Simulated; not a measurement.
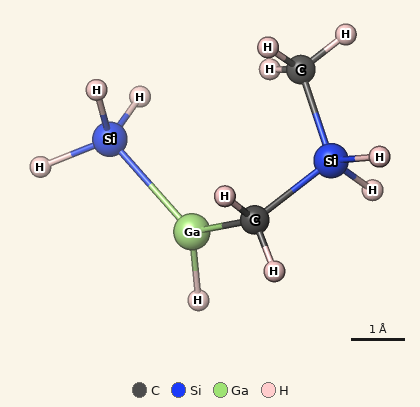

Fig. 1: The input geometry (ball-and-stick view, seen at a tilt). Sticks mark near contacts. Bond lengths as drawn: C–Ga 1.97 Å, C–H 1.09 to 1.10 Å, C–Si 1.87 Å, Ga–H 1.58 Å, Ga–Si 2.42 Å and H–Si 1.49 Å.

# Molecular dynamics of C2H11GaSi2 (part 1 of 3)

C2H11GaSi2, computed with RKS r2SCAN/def2-SVP.

The geometry comes from this level: PBE0-D4/def2-TZVP.

## Input
```yaml
crystal:
  periodic: [false, false, false]
  atoms:
    - {symbol: C, position_ang: [0.244684, 1.790274, 0.836384]}
    - {symbol: Si, position_ang: [1.702485, 0.653047, 0.536985]}
    - {symbol: C, position_ang: [1.157033, -1.131905, 0.416051]}
    - {symbol: Ga, position_ang: [-0.071486, -1.444704, -1.089612]}
    - {symbol: Si, position_ang: [-2.389484, -0.784771, -0.910091]}
    - {symbol: H, position_ang: [-0.457700, 1.777303, -0.001564]}
    - {symbol: H, position_ang: [-0.302285, 1.493717, 1.735071]}
    - {symbol: H, position_ang: [0.579686, 2.821273, 0.971668]}
    - {symbol: H, position_ang: [2.694340, 0.827042, 1.637301]}
    - {symbol: H, position_ang: [2.380720, 1.051928, -0.731804]}
    - {symbol: H, position_ang: [2.038523, -1.770729, 0.312331]}
    - {symbol: H, position_ang: [0.648305, -1.385753, 1.352285]}
    - {symbol: H, position_ang: [0.493973, -2.061344, -2.424306]}
    - {symbol: H, position_ang: [-3.319863, -1.760800, -1.544006]}
    - {symbol: H, position_ang: [-2.582329, 0.524110, -1.602412]}
    - {symbol: H, position_ang: [-2.816642, -0.598678, 0.505719]}
basis:
  gaussian: {orbitals: def2-SVP}
hamiltonian: {xc: {name: r2SCAN}}
md: {timestep: 2 fs, n_steps: 30, ensemble: nve, temperature: 700, initial_velocities: maxwell_boltzmann, seed: 526}
```

Run on 2 CPU threads, shared host.

Launched with:
```bash
dft run in.yaml --threads 2 --pin off --events-out ev --progress --plain --max-ram 32768MiB --backend cpu
```

## Output
```
Functional definition: r2SCAN
  name "r2SCAN"
  cite "Furness, Kaplan, Ning, Perdew & Sun, J. Phys. Chem. Lett. 11, 8208 (2020) doi:10.1021/acs.jpclett.0c02405"
  cite "Furness, Kaplan, Ning, Perdew & Sun, J. Phys. Chem. Lett. 11, 9248 (2020) doi:10.1021/acs.jpclett.0c03077"
  parent r2scan
  parameter k0 = 0.174
  parameter k1 = 0.065
  parameter a1 = 4.9479
  exchange = r2scan_x(k0 = k0, k1 = k1, a1 = a1)
  correlation = r2scan_c
1701 factors; their error is unknown
mean field evaluation 1: about -70358.8984 eV, gradient 7.0e1 eV
mean field evaluation 2: about -70339.2351 eV, gradient 1.0e2 eV
mean field evaluation 4: about -70370.3899 eV, gradient 6.9e0 eV
mean field evaluation 8: about -70370.5180 eV, gradient 1.3e-1 eV
mean field evaluation 16: about -70370.4152 eV, gradient 2.2e-4 eV
mean field -70370.41523644 eV, -2586.0650611584 hartree, gradient 1.7e-5 eV, S^2 0.000000; 0 other end points of the search recorded, 0 dependent functions left out
the calculation of the forces begins
reference -70370.41525066 eV, -2586.0650616810 hartree; 41, 41 occupied and 110, 110 virtual orbitals, 1701 factors
md step     0: t =     0.00 fs  T =   700.0 K  F+E_penalty+E_count = -70370.41523644 eV  E_kin = 1.266748 eV  conserved = -70369.14848845 eV  (29 SCF iters)
these checks for a lower state are left out or cut short: starts, cluster_reference, orbital_swaps, neighbouring_geometries, increment
1701 factors; their error is unknown
mean field -70369.88508466 eV, -2586.0455784400 hartree, gradient 9.4e-6 eV, S^2 0.000000; 0 other end points of the search recorded, 0 dependent functions left out
the calculation of the forces begins
reference -70369.88509885 eV, -2586.0455789613 hartree; 41, 41 occupied and 110, 110 virtual orbitals, 1701 factors
md step     1: t =     2.00 fs  T =   483.8 K  F+E_penalty+E_count = -70369.88508466 eV  E_kin = 0.875478 eV  conserved = -70369.00960678 eV  (29 SCF iters)
[... from here on the SCF iterations and repeated set-up lines of each step are left out, up to the last step ...]
md step     2: t =     4.00 fs  T =   337.9 K  F+E_penalty+E_count = -70369.68652995 eV  E_kin = 0.611511 eV  conserved = -70369.07501896 eV  (29 SCF iters)
md step     3: t =     6.00 fs  T =   237.2 K  F+E_penalty+E_count = -70369.45656629 eV  E_kin = 0.429216 eV  conserved = -70369.02735067 eV  (30 SCF iters)
md step     4: t =     8.00 fs  T =   317.3 K  F+E_penalty+E_count = -70369.62702673 eV  E_kin = 0.574207 eV  conserved = -70369.05281948 eV  (29 SCF iters)
md step     5: t =    10.00 fs  T =   391.2 K  F+E_penalty+E_count = -70369.82344430 eV  E_kin = 0.707941 eV  conserved = -70369.11550343 eV  (29 SCF iters)
md step     6: t =    12.00 fs  T =   295.2 K  F+E_penalty+E_count = -70369.51157559 eV  E_kin = 0.534162 eV  conserved = -70368.97741310 eV  (29 SCF iters)
md step     7: t =    14.00 fs  T =   485.1 K  F+E_penalty+E_count = -70369.99971090 eV  E_kin = 0.877924 eV  conserved = -70369.12178737 eV  (29 SCF iters)
md step     8: t =    16.00 fs  T =   445.4 K  F+E_penalty+E_count = -70369.87375651 eV  E_kin = 0.805925 eV  conserved = -70369.06783192 eV  (29 SCF iters)
md step     9: t =    18.00 fs  T =   299.8 K  F+E_penalty+E_count = -70369.56393599 eV  E_kin = 0.542463 eV  conserved = -70369.02147331 eV  (29 SCF iters)
md step    10: t =    20.00 fs  T =   355.4 K  F+E_penalty+E_count = -70369.71911918 eV  E_kin = 0.643127 eV  conserved = -70369.07599183 eV  (29 SCF iters)
md step    11: t =    22.00 fs  T =   407.6 K  F+E_penalty+E_count = -70369.76028245 eV  E_kin = 0.737567 eV  conserved = -70369.02271540 eV  (28 SCF iters)
md step    12: t =    24.00 fs  T =   532.4 K  F+E_penalty+E_count = -70370.09144307 eV  E_kin = 0.963408 eV  conserved = -70369.12803544 eV  (28 SCF iters)
md step    13: t =    26.00 fs  T =   373.0 K  F+E_penalty+E_count = -70369.72731397 eV  E_kin = 0.675068 eV  conserved = -70369.05224631 eV  (28 SCF iters)
md step    14: t =    28.00 fs  T =   254.4 K  F+E_penalty+E_count = -70369.47500787 eV  E_kin = 0.460453 eV  conserved = -70369.01455461 eV  (29 SCF iters)
md step    15: t =    30.00 fs  T =   408.1 K  F+E_penalty+E_count = -70369.85166807 eV  E_kin = 0.738535 eV  conserved = -70369.11313297 eV  (29 SCF iters)
md step    16: t =    32.00 fs  T =   319.9 K  F+E_penalty+E_count = -70369.61298457 eV  E_kin = 0.578988 eV  conserved = -70369.03399693 eV  (29 SCF iters)
md step    17: t =    34.00 fs  T =   311.0 K  F+E_penalty+E_count = -70369.63759190 eV  E_kin = 0.562763 eV  conserved = -70369.07482872 eV  (29 SCF iters)
md step    18: t =    36.00 fs  T =   348.3 K  F+E_penalty+E_count = -70369.70104078 eV  E_kin = 0.630305 eV  conserved = -70369.07073529 eV  (29 SCF iters)
md step    19: t =    38.00 fs  T =   341.9 K  F+E_penalty+E_count = -70369.66773572 eV  E_kin = 0.618664 eV  conserved = -70369.04907181 eV  (29 SCF iters)
md step    20: t =    40.00 fs  T =   400.1 K  F+E_penalty+E_count = -70369.82450331 eV  E_kin = 0.723965 eV  conserved = -70369.10053861 eV  (30 SCF iters)
md step    21: t =    42.00 fs  T =   303.9 K  F+E_penalty+E_count = -70369.59242947 eV  E_kin = 0.550024 eV  conserved = -70369.04240571 eV  (29 SCF iters)
md step    22: t =    44.00 fs  T =   366.3 K  F+E_penalty+E_count = -70369.73809688 eV  E_kin = 0.662824 eV  conserved = -70369.07527336 eV  (29 SCF iters)
md step    23: t =    46.00 fs  T =   424.8 K  F+E_penalty+E_count = -70369.87416711 eV  E_kin = 0.768737 eV  conserved = -70369.10543030 eV  (29 SCF iters)
md step    24: t =    48.00 fs  T =   261.3 K  F+E_penalty+E_count = -70369.49533464 eV  E_kin = 0.472876 eV  conserved = -70369.02245868 eV  (29 SCF iters)
md step    25: t =    50.00 fs  T =   338.2 K  F+E_penalty+E_count = -70369.67177032 eV  E_kin = 0.612025 eV  conserved = -70369.05974558 eV  (28 SCF iters)
md step    26: t =    52.00 fs  T =   453.3 K  F+E_penalty+E_count = -70369.91520783 eV  E_kin = 0.820271 eV  conserved = -70369.09493638 eV  (30 SCF iters)
md step    27: t =    54.00 fs  T =   451.9 K  F+E_penalty+E_count = -70369.88661504 eV  E_kin = 0.817769 eV  conserved = -70369.06884633 eV  (29 SCF iters)
md step    28: t =    56.00 fs  T =   393.2 K  F+E_penalty+E_count = -70369.79133470 eV  E_kin = 0.711583 eV  conserved = -70369.07975188 eV  (28 SCF iters)
md step    29: t =    58.00 fs  T =   298.8 K  F+E_penalty+E_count = -70369.57995660 eV  E_kin = 0.540700 eV  conserved = -70369.03925687 eV  (29 SCF iters)
these checks for a lower state are left out or cut short: starts, cluster_reference, orbital_swaps, neighbouring_geometries, increment
1701 factors; their error is unknown
mean field -70369.75818702 eV, -2586.0409150377 hartree, gradient 1.7e-5 eV, S^2 0.000000; 0 other end points of the search recorded, 0 dependent functions left out
the calculation of the forces begins
reference -70369.75820101 eV, -2586.0409155520 hartree; 41, 41 occupied and 110, 110 virtual orbitals, 1701 factors
1701 factors; their error is unknown
mean field evaluation 256: about -70369.8495 eV, gradient 2.3e0 eV
mean field -70369.75818702 eV, -2586.0409150377 hartree, gradient 1.7e-5 eV, S^2 0.000000; 1 other end points of the search recorded, 0 dependent functions left out
the calculation of the forces begins
reference -70369.75820101 eV, -2586.0409155520 hartree; 41, 41 occupied and 110, 110 virtual orbitals, 1701 factors
md step    30: t =    60.00 fs  T =   371.4 K  F+E_penalty+E_count = -70369.75818702 eV  E_kin = 0.672062 eV  conserved = -70369.08612507 eV  (30 SCF iters)
```

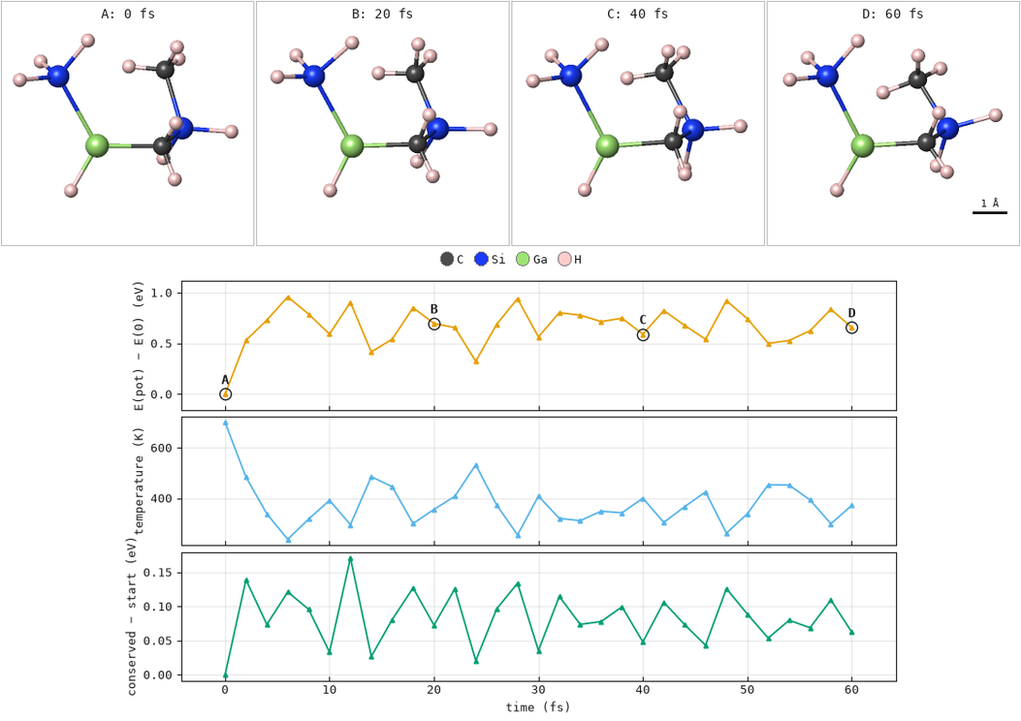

Fig. 2: Frames of the molecular dynamics (ball-and-stick, seen at a tilt) above the curves, on which the letters mark them. The trajectory kept here has 31 frames over 60 fs. The temperature starts at 700 K, ranges from 237 to 700 K and averages 362 K over the second half. The potential energy ends 0.657 eV above its first value. The conserved quantity stays within 0.17 eV. After an unweighted best fit of the last frame on the first, the root-mean-square displacement is 0.38 Å, and H6 has moved furthest (0.72 Å).

```
Total energy: -70369.75820101 eV, -2586.0409155520 hartree
Atom 0 at     0.242272     1.678000     0.446517 Å, force    -0.206226     0.714488    -0.117543 eV/Å
Atom 1 at     1.680736     0.580982     0.602766 Å, force    -0.086831    -2.142185     0.647736 eV/Å
Atom 2 at     1.002618    -1.242166     0.495826 Å, force     1.041711    -0.139722     2.040273 eV/Å
Atom 3 at    -0.040739    -1.338059    -1.127768 Å, force    -0.067800    -0.462925    -0.492528 eV/Å
Atom 4 at    -2.367308    -0.853744    -0.749586 Å, force     0.110746     0.300597    -0.100190 eV/Å
Atom 5 at    -0.012170     1.655533    -0.671619 Å, force    -0.176765     0.686085     1.472873 eV/Å
Atom 6 at    -0.558146     1.243760     1.118159 Å, force     0.418646     0.788773    -0.730239 eV/Å
Atom 7 at     0.700734     2.640160     0.865596 Å, force    -1.313621    -0.559835    -0.874067 eV/Å
Atom 8 at     2.224951     0.782136     1.988689 Å, force     0.401830     0.027992    -0.244175 eV/Å
Atom 9 at     2.586488     0.818620    -0.539547 Å, force     0.514652     0.120071    -0.011543 eV/Å
Atom 10 at     1.912156    -1.918397     0.647177 Å, force    -0.920559     0.516096    -0.481696 eV/Å
Atom 11 at     0.368291    -1.382084     1.465334 Å, force     0.735433     0.258079    -1.509802 eV/Å
Atom 12 at     0.611454    -1.619949    -2.575998 Å, force    -0.232248     0.149893     0.548391 eV/Å
Atom 13 at    -3.280643    -1.818843    -1.381463 Å, force    -0.292452    -0.405358    -0.175021 eV/Å
Atom 14 at    -2.712804     0.458035    -1.365367 Å, force    -0.023610     0.216854    -0.089223 eV/Å
Atom 15 at    -2.753513    -0.736203     0.688714 Å, force     0.097094    -0.068903     0.116755 eV/Å
Dipole moment:     0.174641     0.027943     0.139089 e Å
```

## Trajectory as extended XYZ (Å, eV, eV/Å), 31 frames, from step=0 to step=30
```
16
Properties=species:S:1:pos:R:3:forces:R:3 step=0 time_fs=0.0 energy=-70370.41524 temperature=700.0
C     0.2447    1.7903    0.8364    0.1409  -0.1119  -0.0303
Si    1.7025    0.6530    0.5370    0.0685   0.0647  -0.0212
C     1.1570   -1.1319    0.4161   -0.1922   0.0468  -0.2867
Ga   -0.0715   -1.4447   -1.0896   -0.0311  -0.0210  -0.0361
Si   -2.3895   -0.7848   -0.9101    0.1804  -0.0577  -0.0097
H    -0.4577    1.7773   -0.0016   -0.2064   0.0071  -0.2296
H    -0.3023    1.4937    1.7351   -0.1662  -0.0712   0.2593
H     0.5797    2.8213    0.9717    0.0781   0.3006   0.0427
H     2.6943    0.8270    1.6373    0.0926   0.0119   0.1042
H     2.3807    1.0519   -0.7318    0.0688   0.0395  -0.1091
H     2.0385   -1.7707    0.3123    0.2739  -0.2030  -0.0264
H     0.6483   -1.3858    1.3523   -0.1496  -0.0814   0.2856
H     0.4940   -2.0613   -2.4243   -0.0106   0.0275   0.0542
H    -3.3199   -1.7608   -1.5440   -0.0836  -0.0866  -0.0603
H    -2.5823    0.5241   -1.6024   -0.0223   0.1130  -0.0678
H    -2.8166   -0.5987    0.5057   -0.0411   0.0217   0.1312
16
Properties=species:S:1:pos:R:3:forces:R:3 step=1 time_fs=2.0 energy=-70369.88509 temperature=483.8
C     0.2458    1.7915    0.8246   -0.1273  -3.4140   1.0045
Si    1.6935    0.6517    0.5403    1.6765   0.4971  -0.2009
C     1.1509   -1.1351    0.4314   -0.0601   1.0757  -1.9951
Ga   -0.0692   -1.4412   -1.0925   -0.3826   0.3283   0.6922
Si   -2.3923   -0.7867   -0.9093    0.3451   0.3681   1.5687
H    -0.3608    1.7624   -0.0429   -1.2461  -0.1903  -1.1100
H    -0.2801    1.3709    1.7219    0.0477   0.8518  -0.5109
H     0.6072    2.7486    0.8831    0.8570   2.9748   0.8184
H     2.7561    0.8583    1.6662   -0.6761  -0.1776  -0.5961
H     2.4261    1.1487   -0.7564   -0.4950  -0.5109   0.7288
H     1.9657   -1.8108    0.3381    1.3567  -0.7448  -0.2958
H     0.6690   -1.4088    1.3138   -1.3192  -0.3806   2.1189
H     0.4736   -2.0373   -2.3797    0.3225  -0.3116  -0.6630
H    -3.2991   -1.7579   -1.5164   -0.4611  -0.4058  -0.2719
H    -2.5764    0.5271   -1.5887   -0.0949   0.1415  -0.0469
H    -2.7961   -0.6120    0.6160    0.2569  -0.1015  -1.2410
16
Properties=species:S:1:pos:R:3:forces:R:3 step=2 time_fs=4.0 energy=-70369.68653 temperature=337.9
C     0.2466    1.7817    0.8160    0.2837  -1.1338  -0.2485
Si    1.6869    0.6510    0.5433    2.6465   0.7128  -0.2485
C     1.1445   -1.1347    0.4404   -0.0434  -0.3773  -0.5387
Ga   -0.0671   -1.4375   -1.0950   -0.6252   0.4982   1.0647
Si   -2.3946   -0.7881   -0.9064    0.4149   0.4530   2.0333
H    -0.3117    1.7402   -0.1268   -0.6476  -0.1670   0.1434
H    -0.2561    1.2807    1.6891   -0.1773   1.3262  -0.4895
H     0.6676    2.7898    0.8259   -0.3175   0.3301   0.9360
H     2.7920    0.8828    1.6723   -1.0060  -0.2962  -0.8093
H     2.4525    1.2260   -0.7530   -0.7407  -0.8551   0.9726
H     1.9448   -1.8794    0.3526    0.5257   0.1710  -0.2207
H     0.6392   -1.4464    1.3564   -0.4637   0.2738   0.4573
H     0.4655   -2.0253   -2.3604    0.5084  -0.4922  -1.0393
H    -3.2961   -1.7706   -1.4993   -0.5060  -0.3919  -0.2763
H    -2.5741    0.5355   -1.5769   -0.1406   0.0598   0.0070
H    -2.7656   -0.6291    0.6788    0.2890  -0.1112  -1.7434
16
Properties=species:S:1:pos:R:3:forces:R:3 step=3 time_fs=6.0 energy=-70369.45657 temperature=237.2
C     0.2482    1.7683    0.8067    0.7998   1.0882  -2.1613
Si    1.6839    0.6513    0.5460    2.8875   0.6327  -0.2480
C     1.1380   -1.1357    0.4477   -0.0389  -1.8743   0.8623
Ga   -0.0654   -1.4335   -1.0970   -0.5504   0.3125   0.7118
Si   -2.3964   -0.7888   -0.9007    0.2479   0.1641   1.6083
H    -0.2873    1.7116   -0.2052   -0.0190  -0.0061   1.4479
H    -0.2389    1.2412    1.6376   -0.7433   1.1269   0.2527
H     0.7158    2.8436    0.8046   -1.2875  -1.7209   0.9151
H     2.7893    0.8959    1.6474   -0.9084  -0.3288  -0.5882
H     2.4505    1.2705   -0.7124   -0.6827  -0.9579   0.7302
H     1.9441   -1.9415    0.3587   -0.4098   1.1691  -0.0509
H     0.5917   -1.4735    1.4166    0.5118   0.8649  -1.2283
H     0.4769   -2.0320   -2.3810    0.3755  -0.3205  -0.6721
H    -3.3124   -1.7983   -1.4927   -0.1948  -0.0185  -0.0755
H    -2.5771    0.5463   -1.5647   -0.1589  -0.0747   0.0659
H    -2.7242   -0.6506    0.6748    0.1712  -0.0568  -1.5697
```

Time and hardware: the run behind this (16 atoms in its input) took 3.2 min on 2 threads of AMD EPYC 7R13. The machine was shared, and the program was a development build.
